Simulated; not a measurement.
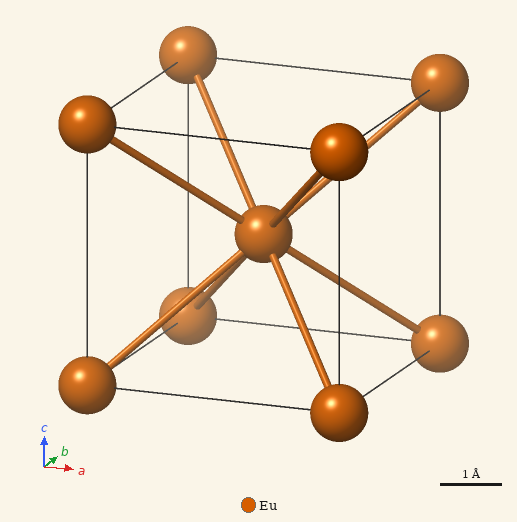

We look at a ball-and-stick model of the crystal slightly off an axis. The wireframe shows the conventional unit cell.

Connected in the drawing: Eu–Eu up to 4.32 Å (cut-off distances).

> How many atoms belong to the cell?

2 (europium), counting shared atoms by their share.

> State the lattice type.

Body-centred cubic.

> What is the coordination of Eu?

Eight Eu in a cubic arrangement at about 3.9 Å.

It goes back to a measured structure from the Crystallography Open Database. Earlier steps of the study may have refined or changed the cell and positions. An electronic-structure calculation with the program was run on it.
